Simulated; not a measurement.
# HfB₂: electrical resistivity against temperature

HfB₂, hexagonal, space group P6/mmm (No. 191), with a = 3.144 Å and c = 3.490 Å. Computed with PBE: phonons by linear response on 6 × 6 × 4 wavevectors and couplings interpolated to a 30 × 30 × 20 mesh, at the computed lattice constants.

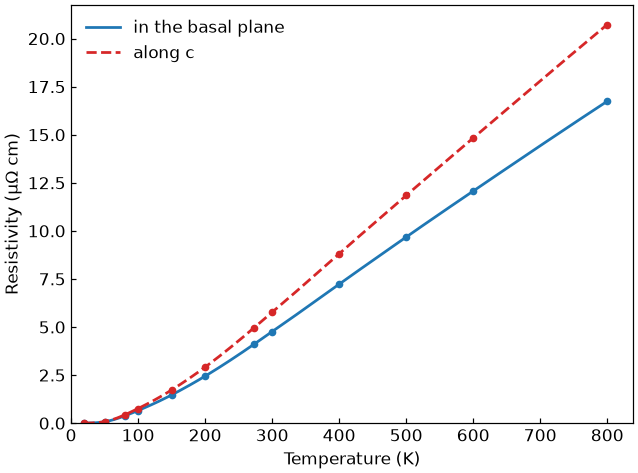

At 300 K scattering by phonons gives 4.76 μΩ cm in the basal plane and 5.76 μΩ cm along c. Impurities, defects and surfaces, which add to the resistivity of a real sample, are left out.

Spin–orbit coupling is left out; with Hf in the crystal it can change these values noticeably.

Cost of the run (DFPT phonons and electron-phonon coupling, PBE, HfB2, 3 atoms, k-mesh 18×18×16, cutoff 420 eV, q-mesh 6×6×4, dense mesh 30×30×20): 4.4 min of wall time on 1 × NVIDIA GB200 (shared by up to 2 runs) with 16 threads of Arm Neoverse V2, shared host.
